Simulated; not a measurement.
# Charge state −1 of Te_N in AlN (P6_3mc), part 2 of 2

Aim: the structure, spin and electronic states of Te_N in AlN (P6_3mc) with charge −1. The model is a cell of 72 host atoms with 1 N taken out and 1 Te put in.

Plane-wave PAW DFT, r2SCAN; relaxation and single points of a defect supercell at fixed charge in a uniform background.

So far: Set-up; Geometry, r2SCAN.

## 2. Geometry, r2SCAN (continued)

Level of this step: plane-wave PAW DFT, r2SCAN; relaxation of all atoms of a defect supercell at fixed charge in a uniform background; PAW set soft_1.

Step by step:

```csv
step,energy less that of the first step (eV),largest force component (eV/Å)
1,0.0000,18.3229
2,-10.7726,7.8371
3,-16.0013,3.7955
4,-17.8446,0.7047
5,-18.1636,0.8463
6,-18.4068,0.9148
7,-17.6758,3.2243
8,-18.6076,0.5765
9,-18.6394,0.2297
10,-18.6480,0.0740
11,-18.6491,0.0289
12,-18.6494,0.0070
```

Relaxation step 7 was tried and not accepted.

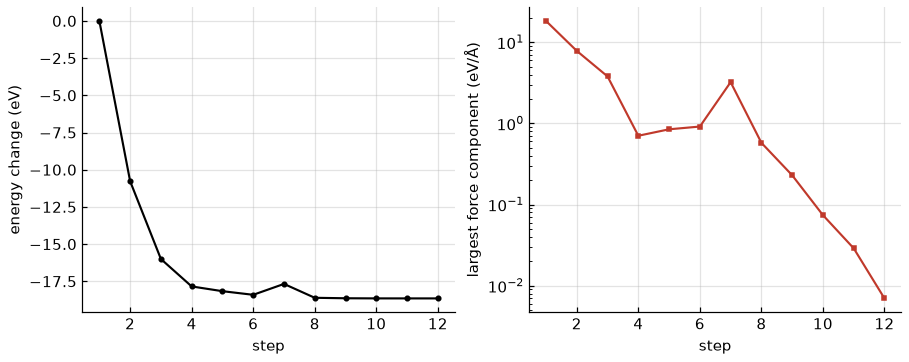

Energy and largest force along the relaxation.

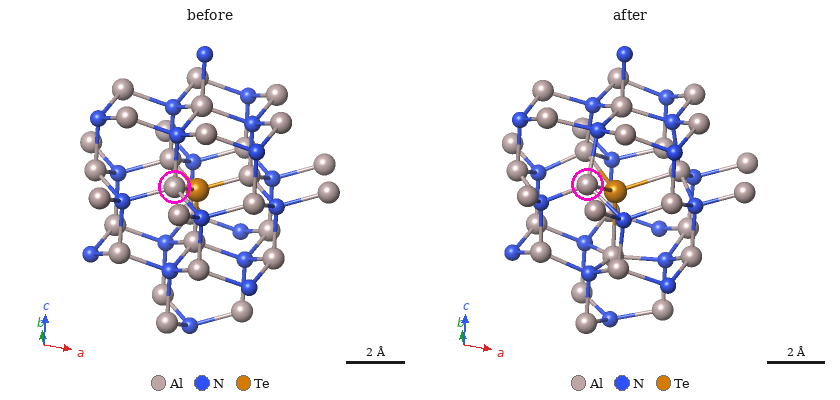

Before and after: the atoms that start within 5 Å of the centre. Al26, which moves most, is ringed if it is among them.

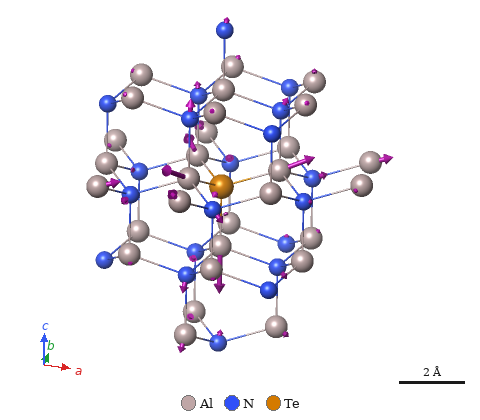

Displacements in the relaxation from the typed sites near the centre, exaggerated, the mean shift taken out; the longest in the cell stands for 0.65 Å.

The atoms that moved most (Å, from the sites as typed, ahead of the random displacement, the mean shift of all atoms taken out):

```csv
atom,dx,dy,dz,length
Al26,0.002,-0.603,0.235,0.647
Al33,0.002,0.000,-0.613,0.613
Al58,0.333,0.243,0.166,0.444
Al34,-0.336,0.236,0.168,0.444
Al18,0.200,0.094,0.064,0.230
Al42,-0.199,0.094,0.061,0.229
N32,0.001,0.007,0.211,0.211
N28,0.004,-0.065,-0.167,0.179
```

The largest force component ends at 0.0070 eV/Å, within the tolerance of 0.02 eV/Å. The energy fell by 18.65 eV, counted from the randomly displaced start.

Neighbours of Te35 at the end:

```csv
atom,distance (Å)
Al34,2.390
Al58,2.395
Al33,2.461
Al26,2.467
N3,3.069
N27,3.077
N28,3.147
N59,3.152
Al37,3.154
N11,3.156
N36,3.174
N60,3.182
```

## 3. Levels and charges at this geometry

The relaxed structure is kept and the sampling changed to a 2×2×2 shifted mesh. This run also reports how far each state near the gap is spread.

The sampling is now a 2×2×2 shifted mesh.

Input file qm1.point/input.yaml:

```yaml
crystal:
  checkpoint: "../qm1.relax.run"
  host: checkpoint
total_charge: -1
basis:
  ecutwfc: 500
  xc_grid: 2
hamiltonian:
  xc: r2scan
  pseudopotentials: { kind: paw, paw: { folder: soft_1 } }
kpoints:
  mp_grid: { grid: [2, 2, 2], shift: [0.5, 0.5, 0.5] }
scf:
  occupations: { method: fermi_dirac, width: 0.01 }
  max_iter: 60
output:
  forces: true
  eigenvalues: true
  charged_corrections:
    epsilon: [4.49, 4.49, 4.72]
    static_epsilon: [8.15, 8.15, 9.65]
    defect_position: [0.555556, 0.444444, 0.440398]
  eigenstates: { localisation: true }
  populations: true
  band_densities: [{ bands: [v1, v1] }, { bands: [c1, c1] }]
  write_density: true
  write_potential: true
  volumetric_format: npy
  elf: true
checkpoint:
  read: "../qm1.relax.run"
  write: "../qm1.point.run"
  compress: false
  write_wavefunctions: false
  write_every: 100000
```

The run is started by

```bash
> dft run input.yaml --threads 4 --pin off --max-ram 7536MiB --backend cpu --events-out ev --progress --plain --runs-dir out
```

Numbers of over 12 decimals in the logs are rounded to 6 here.

The program printed:

```text
[...]
crystal.checkpoint: the structure is that of <dir>, a `relax` run, at its step 12: its result, under r2scan at a charge of -1 e; 72 atoms read, 0 with a starting moment; crystal.structure_sha256 for this input is
[...]
Crystal: 72 atoms, lattice volume = 748.907 Å³
Basis set: ecut = 500 eV, 18913 PW (Γ), exchange–correlation on 144×144×150 points (8 copies of the dense FFT grid, shifted against one another)
Bands: 222, of which v1, the nominal top of the filled ones, is band 150 counted from 1 (149 counted from 0)
Symmetry: 1 space group operations
[...]
k-points: 4 of 8 (time reversal used)
[...]
SCF iter   6: F=-40013.418323 eV  HF=-40013.418323 eV  |F-HF|=4.38e-9  |Δ(HF+E_count)|=   3.49e-8  Δρ=3.46e-6  dr2=6.56e-8  dr2_τ=6.59e-9  ethr=3.33e-11  ⟨swp⟩=12.8  Hψ=7118  notcnv=0
SCF 1 converged in 6 iterations: F = -40013.418323 eV  dr2 = 6.56e-8
[...]
SCF converged after 6 iterations
Free energy (F): -40013.418323 eV
[...]
Internal energy: -40013.418323 eV  (E = F + TS)
E sigma→0 (E₀):  -40013.418323 eV
Fermi energy:    12.076119 eV
[...]
--- Forces (eV/Å), atoms counted from 1 ---
  atom   1  Al     0.00980751    -0.02894309    -0.00215945
  atom   2  Al    -0.01510399     0.00184892    -0.03113283
  atom   3  N      0.00105612    -0.03691111    -0.00700158
  [... 7 atoms left out ...]
  atom  11  N      0.04669054    -0.00626408     0.03167909
  [... 14 atoms left out ...]
  atom  26  Al     0.01014208     0.04785087    -0.02356940
  atom  27  N     -0.01722053    -0.00209408     0.07842023
  [... 5 atoms left out ...]
  atom  33  Al     0.03545104    -0.01067403    -0.02799002
  atom  34  Al    -0.02470321     0.00709131    -0.03350412
  atom  35  Te     0.07186797     0.02792561     0.02726121
  [... 1 atom left out ...]
  atom  37  Al     0.02733298    -0.01222814    -0.00207273
  [... 20 atoms left out ...]
  atom  58  Al    -0.06479003    -0.00793129    -0.03546339
  atom  59  N      0.04769069    -0.02358905    -0.01713784
  [... 13 atoms left out ...]
  max |Σ_I F_I| component: 4.37e-2 eV/Å
[...]
F Makov-Payne    = n/a  (the rows are of the electrons' constant alone; dft place-levels tells what screens the charge)
[...]
--- Band table (eV) ---
[...]
[... further k-points left out ...]
--- Löwdin populations: 72 sites ---
  site symbol       q [e]
     0     Al      1.8683
     1     Al      1.8654
     2      N      6.0971
  [... 7 atoms left out ...]
    10      N      6.0830
  [... 14 atoms left out ...]
    25     Al      2.4020
    26      N      6.0969
  [... 5 atoms left out ...]
    32     Al      2.0428
    33     Al      2.0652
    34     Te     15.8403
  [... 1 atom left out ...]
    36     Al      1.8866
  [... 20 atoms left out ...]
    57     Al      2.0641
    58      N      6.0829
  [... 13 atoms left out ...]
  spilling = 0.008681 (of n_electrons = 300.000000)
--- Band densities, each state counted as filled ---
  window                                       electrons  max residual (eV)  cut levels
  bands: [v1, v1]                               2.000000            8.9e-10           0
  bands: [c1, c1]                               2.000000             8.2e-5           0
```

It took 89 s on 4 threads of Arm Neoverse V1, shared host; peak memory 4 GiB; 5.7 min of CPU time.

Reading the cycles: dr2 is the Hartree energy of the density residual (eV), the measure of convergence; HF is the Harris–Foulkes estimate of the energy, which meets the free energy F at convergence.

Under r2SCAN at a 2×2×2 shifted mesh the largest force component on this structure is 0.12 eV/Å, so it isn't at rest in these settings.

States next to the filling edge at the first k-point, on the run's own zero (eigenstates.tsv). The participation number counts the atoms that a state is spread over, of 72; bands count from 0.

```csv
spin,band,energy (eV),occupation,participation,largest share on,share
both,144,6.972,2.00,21.9,N3,0.12
both,145,7.115,2.00,29.5,N19,0.07
both,146,7.765,2.00,8.3,Te35,0.30
both,147,7.864,2.00,8.7,Te35,0.30
both,148,8.175,2.00,6.8,Te35,0.28
both,149,11.420,2.00,9.5,Al26,0.23
both,150,12.924,0.00,37.9,Al34,0.08
both,151,13.066,0.00,50.4,Al58,0.07
both,152,13.235,0.00,41.0,Al34,0.08
both,153,13.287,0.00,63.4,Te35,0.03
both,154,13.458,0.00,64.6,Al53,0.03
```

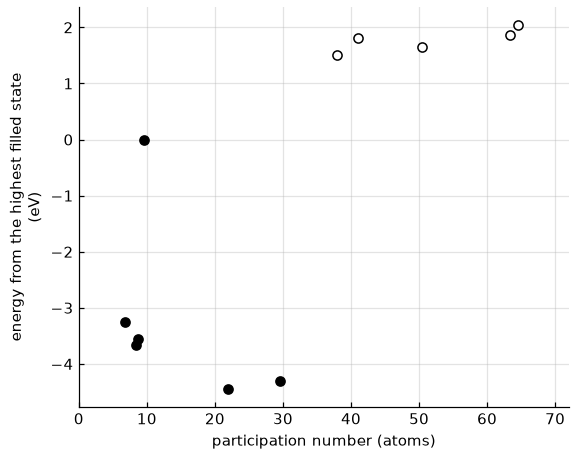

States next to the filling edge at the first k-point: energy against spread. Filled marks are occupied, open marks empty.

Under r2SCAN at the first k-point of a 2×2×2 shifted mesh, the highest filled state is spread over 10 of 72 atoms, and the lowest empty one, 1.50 eV above it, is spread over 38 of 72 atoms.

Valence electrons by atom (Löwdin), nearest atoms first, with the excess over far atoms of the same element, which can also hold differences between inequivalent host sites (the log counts sites from 0):

```csv
atom,distance from the centre (Å),electrons,excess
Te35,0.10,15.840,-
Al58,2.33,2.064,0.173
Al34,2.33,2.065,0.174
Al33,2.51,2.043,0.152
Al26,2.53,2.402,0.511
Al37,3.10,1.887,-0.004
N59,3.14,6.083,0.003
N27,3.15,6.097,0.017
```

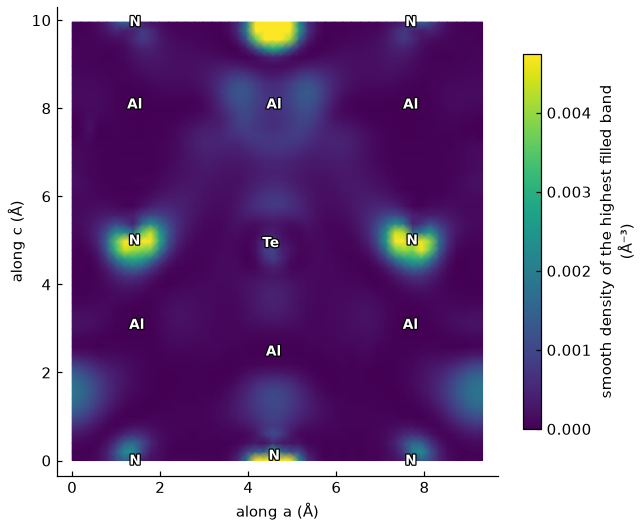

Smooth density of the highest filled band in the ac plane at fractional y = 0.444, through the centre, with atoms of Al and N and Te within 0.45 Å of it.

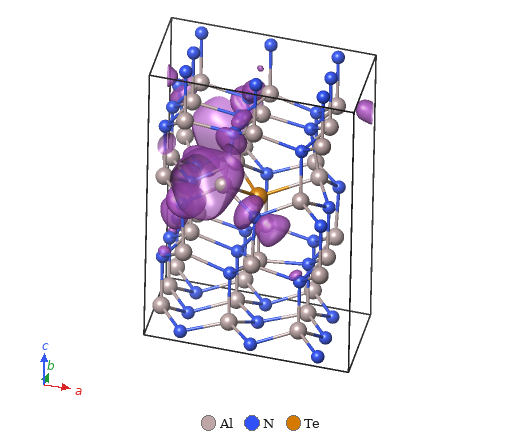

Surface of smooth density of the highest filled band = 0.02 Å⁻³, which holds about 70 % of the integral of its size.

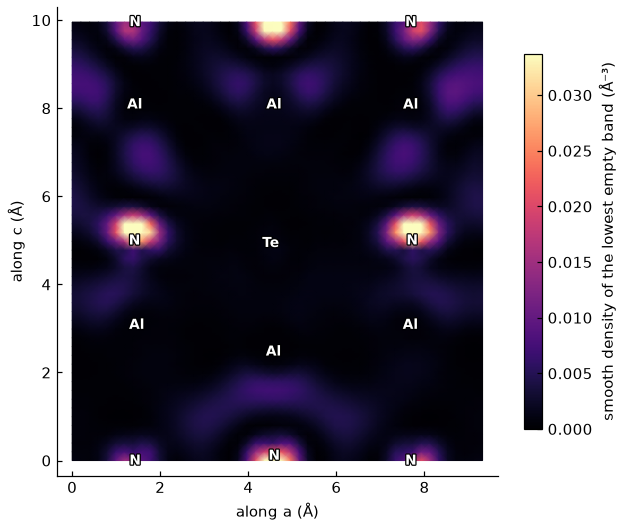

Smooth density of the lowest empty band in the ac plane at fractional y = 0.444, through the centre, with atoms of Al and N and Te within 0.45 Å of it.

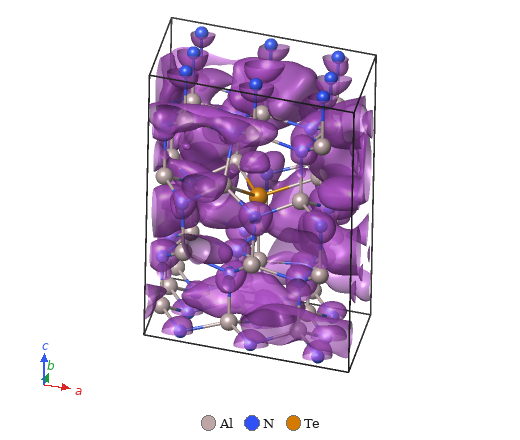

Surface of smooth density of the lowest empty band = 0.003 Å⁻³, which holds about 70 % of the integral of its size.

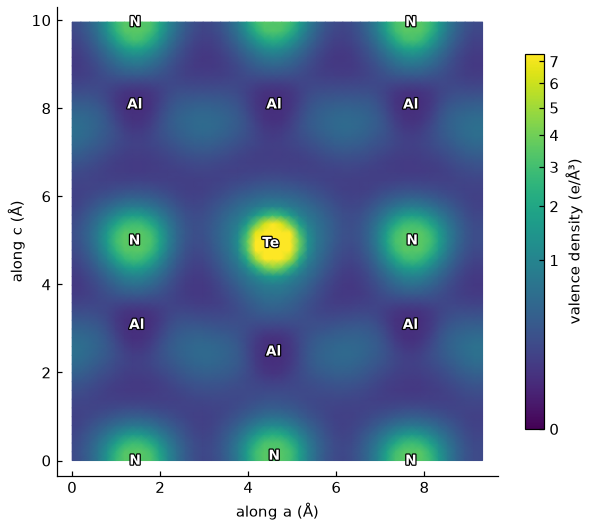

Valence density in the ac plane at fractional y = 0.444, through the centre, with atoms of Al and N and Te within 0.45 Å of it. It is the smooth field of the valence electrons, not physical close to the nuclei. The colour scale is stretched toward low values.

From the caveats of place-levels on the r2SCAN run of this state at a 2×2×2 shifted mesh, each cut to its opening words:

- charge −1: its alignment with the host at atomic sites is doubtful: the mean over the far sites moves by +0.1271 eV from their farther parts to their nearer, more than [...]
- charge −1: its sublattices stand up to 0.0150 Å off the host's, which by the two runs' forces adds about +0.01 eV to its energy against the host's, and moves the band [...]

## 4. Summary of results

```json
{
 "charge": "−1",
 "total moment": "none, the run has no spin polarisation",
 "energy gained in the first finished relaxation of this state as set up": "18.65 eV, from the randomly displaced start",
 "largest displacement from the ideal sites": "0.65 Å",
 "neighbours of Te35": "Al 2.39, Al 2.39, Al 2.46, Al 2.47, N 3.07, N 3.08 Å",
 "move of Te35 off its site": "0.10 Å",
 "highest filled state at the first k-point": "spread over 10 of 72 atoms",
 "lowest empty state at the first k-point": "1.50 eV above it, spread over 38 of 72 atoms"
}
```

**Reading.** At charge −1 the cell relaxes by 18.65 eV from its start (a figure that depends in part on that start) in its first finished relaxation; after the last one (r2SCAN) atoms stand up to 0.65 Å from the ideal sites; at the first k-point the highest filled state is spread over 10 of 72 atoms and the lowest empty one lies 1.50 eV above it. place-levels (r2SCAN) holds charge −1 at 0 μB, and puts (0/−1) at 4.89 eV above the valence top, with a gap of 4.88 eV. The energy fell by 18.649 eV from the randomly displaced start; against the sites as typed, Al26 ends farthest off, by 0.65 Å, once the mean shift is taken out. Against a neutral run at the same places, place-levels reads the difference in charge as narrow (1.00 Å where it is widest against the cell, wide from 1.40 Å); the carrier so read can be that of either run. Keep in mind: r2SCAN makes the gap too small and tends to spread out bound carriers; spin–orbit coupling, which can matter with heavy atoms, is left out; force components of up to 0.12 eV/Å remain in a run at the final settings.

[Logs are printed without paths, hosts, clocks, repeated set-up lines and the standing remarks that a program may print on its own settings, such as how far it seeks lower states.]

[Hosts, paths, dates, database ids (printed as entryN), source tags and the programs' standing remarks are cut or masked in the printed files.]

[A defect's name tells the site on which it was built; relaxed atoms can leave that site.]

[For some hosts the program warned that the k-mesh of the response run may be too coarse for force constants and the static dielectric constant; such warnings are not shown here.]
